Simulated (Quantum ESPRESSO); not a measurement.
# GaP (F-43m): third-order response

Aim: Raman and infrared lines of GaP (F-43m).

Calculated with Quantum ESPRESSO 8.0 development, patched; DFT LDA, scalar-relativistic, plane waves, PseudoDojo norm-conserving pseudopotentials.

**What experiment says.**

For GaP, zinc blende (literature value (Ref. 21), 300 K), “Temperature dependence of the optical phonon reflection band in GaP” (2021, arxiv:2105.06662) quotes earlier work: Raman mode (TO at Gamma) 367.3 cm⁻¹; infrared mode (TO at Gamma) 366.3 ± 0.3 cm⁻¹.

### 1. The starting structure

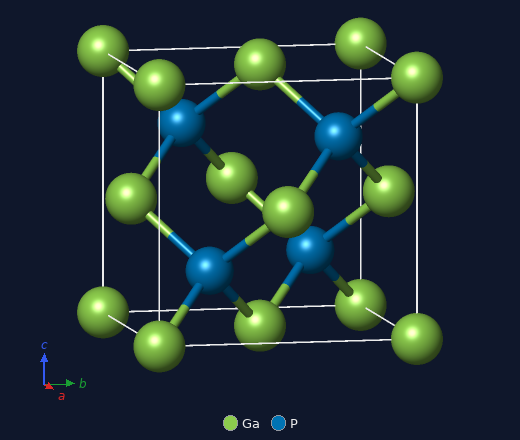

Start, viewed slightly off an axis; gallium green, phosphorus blue. This picture shows the conventional cell, with its axes. Bonds to atoms that aren't drawn are left out. Some periodic images of atoms are drawn too.

### 2. A first look

Before anything dear is run, a loose run with smearing shows whether this is a metal and how far the cell is from rest.

Contents of probe.in:

```
&CONTROL
  calculation = 'scf'
  prefix      = 'x'
  outdir      = './tmp'
  pseudo_dir  = './pseudo'
  tprnfor     = .true.
  tstress     = .true.
  verbosity   = 'high'
/
&SYSTEM
  ibrav       = 2
  celldm(1)   = 10.29995224
  nat         = 2
  ntyp        = 2
  ecutwfc     = 80.0
  occupations = 'smearing'
  smearing    = 'gaussian'
  degauss     = 0.01
/
&ELECTRONS
  conv_thr         = 1.0d-07
  mixing_beta      = 0.7
  electron_maxstep = 100
/
ATOMIC_SPECIES
 Ga     69.7230  Ga.upf
 P      30.9738  P.upf
ATOMIC_POSITIONS crystal
 Ga     0.000000000   0.000000000   0.000000000
 P      0.250000000   0.250000000   0.250000000
K_POINTS automatic
 6 6 6 0 0 0
```

Launch:

```bash
$ OMP_NUM_THREADS=1 mpirun -n 4 pw.x -nk 4 -in probe.in > probe.out
```

Output:

```text
[banners, grids, parts of the stress and lines that vanish by symmetry left out]
Program PWSCF v.8.0dev
     bravais-lattice index     =            2
     lattice parameter (alat)  =      10.3000  a.u.
[...]
kinetic-energy cutoff     =      80.0000  Ry
     charge density cutoff     =     320.0000  Ry
     scf convergence threshold =      1.0E-07
[...]
Exchange-correlation= SLA-PW-NOGX-NOGC
                           (   1   4   0   0   0   0   0)
[...]
24 Sym. Ops. (no inversion) found
[...]
(     0          1          0      )
                  (     0          0          1      )
[...]
(  0.0000000  1.0000000  0.0000000 )
                  (  0.0000000  0.0000000  1.0000000 )
[...]
(     1          0         -1      )
                  (     0          0         -1      )
[...]
(  0.0000000  1.0000000  0.0000000 )
[...]
(    -1          0          1      )
                  (    -1          0          0      )
[...]
(  0.0000000  0.0000000  1.0000000 )
                  (  0.0000000 -1.0000000  0.0000000 )
[...]
number of k points=    16  Gaussian smearing, width (Ry)=  0.0100
[...]
End of self-consistent calculation
[...]
the Fermi energy is     8.2342 ev
!    total energy              =    -166.69658619 Ry
[...]
convergence has been achieved in   6 iterations
[...]
atom    1 type  1   force =     0.00000000    0.00000000    0.00000000
     atom    2 type  2   force =     0.00000000    0.00000000    0.00000000
[...]
Total force =     0.000000     Total SCF correction =     0.000000
[...]
total   stress  (Ry/bohr**3)                   (kbar)     P=      -29.08
[...]
XML data file, charge density, pseudopotentials, collected wavefunctions

   JOB DONE.
```

Wall time 4.3 s (4 MPI ranks of Intel Xeon at 2.70GHz, shared host); 16 s of CPU time.

This step gave:

```
volume per atom   : 20.24 Å³
pressure          : -2.908 GPa
gap on the k-mesh : 1.498 eV
```

A gap of 1.5 eV opens on this mesh, so the crystal is taken as an insulator; the start stands at -2.9 GPa.

### 3. Relaxation

The relaxation runs at a cutoff a fifth above that of the response, since stress converges more slowly with the basis than frequencies do. Forces and stress are brought to rest with tight thresholds.

Contents of relax.in:

```
&CONTROL
  calculation   = 'vc-relax'
  prefix        = 'x'
  outdir        = './tmp'
  pseudo_dir    = './pseudo'
  tprnfor       = .true.
  tstress       = .true.
  forc_conv_thr = 2.0d-05
  etot_conv_thr = 1.0d-07
  nstep         = 40
/
&SYSTEM
  ibrav       = 2
  celldm(1)   = 10.29995224
  nat         = 2
  ntyp        = 2
  ecutwfc     = 96
  occupations = 'fixed'
  nbnd        = 11
/
&ELECTRONS
  conv_thr         = 1.0d-11
  mixing_beta      = 0.7
  electron_maxstep = 100
/
&IONS
/
&CELL
  press_conv_thr = 0.2
/
ATOMIC_SPECIES
 Ga     69.7230  Ga.upf
 P      30.9738  P.upf
ATOMIC_POSITIONS crystal
 Ga     0.000000000   0.000000000   0.000000000
 P      0.250000000   0.250000000   0.250000000
K_POINTS automatic
 8 8 8 0 0 0
```

Launch:

```bash
$ OMP_NUM_THREADS=1 mpirun -n 4 pw.x -nk 4 -in relax.in > relax.out
```

Output:

```text
[banners, grids, parts of the stress and lines that vanish by symmetry left out]
[banner, memory and clock lines left out]
Program PWSCF v.8.0dev

[...]
kinetic-energy cutoff     =      96.0000  Ry
     charge density cutoff     =     384.0000  Ry
     scf convergence threshold =      1.0E-11
[...]
energy convergence thresh.=      1.0E-07
     force convergence thresh. =      2.0E-05
     press convergence thresh. =      2.0E-01
     Exchange-correlation= SLA-PW-NOGX-NOGC
                           (   1   4   0   0   0   0   0)
[...]
24 Sym. Ops. (no inversion) found
[...]
number of k points=    29
[...]
c_bands: 1 eigenvalues not converged on the other pools
[...]
End of self-consistent calculation
[...]
highest occupied, lowest unoccupied level (ev):     7.3597    8.8595
!    total energy              =    -166.69775683 Ry
[...]
convergence has been achieved in  10 iterations
[...]
atom    1 type  1   force =     0.00000000    0.00000000    0.00000000
     atom    2 type  2   force =     0.00000000    0.00000000    0.00000000
     Total force =     0.000000     Total SCF correction =     0.000000
[...]
total   stress  (Ry/bohr**3)                   (kbar)     P=      -29.11
[...]
number of bfgs steps    =   0
[...]
CELL_PARAMETERS (alat= 10.29995224)
[...]
ATOMIC_POSITIONS (crystal)
Ga               0.0000000000        0.0000000000        0.0000000000
P                0.2500000000        0.2500000000        0.2500000000
[...]
New effective cutoffs (rho, wfc):  386.36   96.94
[...]
End of self-consistent calculation
[...]
highest occupied, lowest unoccupied level (ev):     7.5560    9.0336
!    total energy              =    -166.69839493 Ry
[...]
convergence has been achieved in   7 iterations
[...]
atom    1 type  1   force =     0.00000000    0.00000000   -0.00000000
     atom    2 type  2   force =     0.00000000    0.00000000    0.00000000
     Total force =     0.000000     Total SCF correction =     0.000000
[...]
total   stress  (Ry/bohr**3)                   (kbar)     P=      -17.27
[...]
number of bfgs steps    =   1
[...]
CELL_PARAMETERS (alat= 10.29995224)
[...]
ATOMIC_POSITIONS (crystal)
Ga              -0.0000000000       -0.0000000000        0.0000000000
P                0.2500000000        0.2500000000        0.2500000000
[...]
New effective cutoffs (rho, wfc):  391.89   98.32
[...]
End of self-consistent calculation
[...]
highest occupied, lowest unoccupied level (ev):     7.8428    9.2779
!    total energy              =    -166.69871300 Ry
[...]
convergence has been achieved in   9 iterations
[...]
atom    1 type  1   force =     0.00000000    0.00000000    0.00000000
     atom    2 type  2   force =     0.00000000    0.00000000    0.00000000
     Total force =     0.000000     Total SCF correction =     0.000000
[...]
total   stress  (Ry/bohr**3)                   (kbar)     P=        1.15
[...]
number of bfgs steps    =   2
[...]
CELL_PARAMETERS (alat= 10.29995224)
[...]
ATOMIC_POSITIONS (crystal)
[...]
New effective cutoffs (rho, wfc):  391.54   98.24
[...]
End of self-consistent calculation
[...]
highest occupied, lowest unoccupied level (ev):     7.8248    9.2627
!    total energy              =    -166.69871431 Ry
[...]
convergence has been achieved in   7 iterations
[...]
atom    1 type  1   force =    -0.00000000    0.00000000   -0.00000000
     atom    2 type  2   force =     0.00000000    0.00000000    0.00000000
     Total force =     0.000000     Total SCF correction =     0.000000
[...]
total   stress  (Ry/bohr**3)                   (kbar)     P=       -0.04
[...]
number of bfgs steps    =   3
[...]
small trust_radius: resetting bfgs history
[...]
CELL_PARAMETERS (alat= 10.29995224)
[...]
ATOMIC_POSITIONS (crystal)
[...]
New effective cutoffs (rho, wfc):  391.55   98.24
[...]
End of self-consistent calculation
[...]
highest occupied, lowest unoccupied level (ev):     7.8251    9.2629
!    total energy              =    -166.69871431 Ry
[...]
convergence has been achieved in   4 iterations
[...]
atom    1 type  1   force =    -0.00000000    0.00000000   -0.00000000
     atom    2 type  2   force =     0.00000000    0.00000000    0.00000000
     Total force =     0.000000     Total SCF correction =     0.000000
[...]
total   stress  (Ry/bohr**3)                   (kbar)     P=       -0.02
[...]
bfgs converged in   5 scf cycles and   4 bfgs steps
[...]
End of BFGS Geometry Optimization
     Final enthalpy           =    -166.6987143098 Ry
     File ./tmp/x.bfgs deleted, as requested
[...]
CELL_PARAMETERS (alat= 10.29995224)
[...]
ATOMIC_POSITIONS (crystal)
Ga              -0.0000000000       -0.0000000000        0.0000000000
P                0.2500000000        0.2500000000        0.2500000000
[...]
Final scf calculation at the relaxed structure.
[...]
kinetic-energy cutoff     =      96.0000  Ry
     charge density cutoff     =     384.0000  Ry
     scf convergence threshold =      1.0E-13
[...]
press convergence thresh. =      2.0E-01
     Exchange-correlation= SLA-PW-NOGX-NOGC
                           (   1   4   0   0   0   0   0)
[...]
24 Sym. Ops. (no inversion) found
[...]
number of k points=    29
[...]
End of self-consistent calculation
[...]
highest occupied, lowest unoccupied level (ev):     7.8251    9.2629
!    total energy              =    -166.69871222 Ry
[...]
convergence has been achieved in  11 iterations
[...]
atom    1 type  1   force =     0.00000000   -0.00000000    0.00000000
     atom    2 type  2   force =     0.00000000    0.00000000   -0.00000000
     Total force =     0.000000     Total SCF correction =     0.000000
[...]
total   stress  (Ry/bohr**3)                   (kbar)     P=       -0.02
[...]
XML data file, charge density, pseudopotentials, collected wavefunctions
```

Run time: 39 s. Hardware: 4 MPI ranks; 2.6 min of CPU time.

Step by step:

| step | energy less that of the first step (eV) | largest force (eV/Å) | pressure (GPa) | volume (Å³) |
| --- | --- | --- | --- | --- |
| 1 | 0.0000 | 0.0000 | -2.91 | 40.48 |
| 2 | -0.0087 | 0.0000 | -1.73 | 39.88 |
| 3 | -0.0130 | 0.0000 | 0.11 | 39.04 |
| 4 | -0.0130 | 0.0000 | 0.00 | 39.09 |
| 5 | -0.0130 | 0.0000 | 0.00 | 39.09 |
| 6 | -0.0130 | 0.0000 | 0.00 | 39.09 |

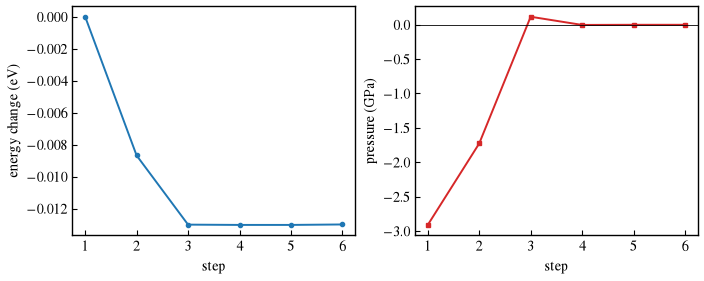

Energy and pressure along the relaxation.

| conventional cell, symmetrised | before | after | change |
| --- | --- | --- | --- |
| a (Å) | 5.451 | 5.387 | -1.2 % |
| b (Å) | 5.451 | 5.387 | -1.2 % |
| c (Å) | 5.451 | 5.387 | -1.2 % |
| volume (Å³/atom) | 20.24 | 19.55 | -3.4 % |

Final coordinates:

```cif
data_structure
_symmetry_space_group_name_H-M 'P 1'
_symmetry_Int_Tables_number 1
_cell_length_a 3.8095
_cell_length_b 3.8095
_cell_length_c 3.8095
_cell_angle_alpha 60.000
_cell_angle_beta 60.000
_cell_angle_gamma 60.000
_cell_volume 39.09
loop_
_atom_site_label
_atom_site_type_symbol
_atom_site_fract_x
_atom_site_fract_y
_atom_site_fract_z
_atom_site_occupancy
Ga1 Ga 0.00000 0.00000 0.00000 1
P2 P 0.25000 0.25000 0.25000 1
```

The last row of the table of steps is pw.x's closing run on a basis chosen anew for the final cell, so its energy can jump.

Numbers from this step:

```yaml
volume_per_atom: 19.55 Å³
pressure: -0.002 GPa
gap_on_the_k_mesh: 1.438 eV
```

The volume changes by -3.4 % from the cell with which this run began.

### 4. Ground state

The response is built on this ground state, so it is converged far tighter than an energy would need. With a gap, occupations are fixed, which also allows the response to an electric field.

Contents of scf.in:

```
&CONTROL
  calculation = 'scf'
  prefix      = 'x'
  outdir      = './tmp'
  pseudo_dir  = './pseudo'
  tprnfor     = .true.
  tstress     = .true.
/
&SYSTEM
  ibrav       = 2
  celldm(1)   = 10.1808274
  nat         = 2
  ntyp        = 2
  ecutwfc     = 80.0
  occupations = 'fixed'
  nbnd        = 11
/
&ELECTRONS
  conv_thr         = 1.0d-12
  mixing_beta      = 0.7
  electron_maxstep = 100
/
ATOMIC_SPECIES
 Ga     69.7230  Ga.upf
 P      30.9738  P.upf
ATOMIC_POSITIONS crystal
 Ga     0.000000000   0.000000000   0.000000000
 P      0.250000000   0.250000000   0.250000000
K_POINTS automatic
 8 8 8 0 0 0
```

Launch:

```bash
$ OMP_NUM_THREADS=1 mpirun -n 4 pw.x -nk 4 -in scf.in > scf.out
```

Output:

```text
[banners, grids, parts of the stress and lines that vanish by symmetry left out]
[banner, memory and clock lines left out]
Program PWSCF v.8.0dev

[...]
kinetic-energy cutoff     =      80.0000  Ry
     charge density cutoff     =     320.0000  Ry
     scf convergence threshold =      1.0E-12
[...]
Exchange-correlation= SLA-PW-NOGX-NOGC
                           (   1   4   0   0   0   0   0)
[...]
24 Sym. Ops. (no inversion) found
[...]
number of k points=    29
[...]
c_bands: 1 eigenvalues not converged on the other pools
[...]
End of self-consistent calculation
[...]
highest occupied, lowest unoccupied level (ev):     7.8252    9.2629
!    total energy              =    -166.69867242 Ry
[...]
convergence has been achieved in  11 iterations
[...]
atom    1 type  1   force =    -0.00000000   -0.00000000    0.00000000
     atom    2 type  2   force =     0.00000000    0.00000000    0.00000000
     Total force =     0.000000     Total SCF correction =     0.000000
[...]
total   stress  (Ry/bohr**3)                   (kbar)     P=       -0.29
[...]
XML data file, charge density, pseudopotentials, collected wavefunctions
```

Elapsed: 10 s, on 4 MPI ranks.

Read from the output:

```yaml
pressure: -0.02900 GPa
```

The cell stands at -0.029 GPa, close enough for phonons.

[end of part 1 of 3]

[Host names and launcher messages were left out of these logs when they were recorded.]

[Logs are printed without paths, hosts, clocks, repeated set-up lines and the standing remarks that a program may print on its own settings, such as how far it seeks lower states.]

[Hosts, paths, dates, database ids (printed as entryN), source tags and the programs' standing remarks are cut or masked in the printed files.]
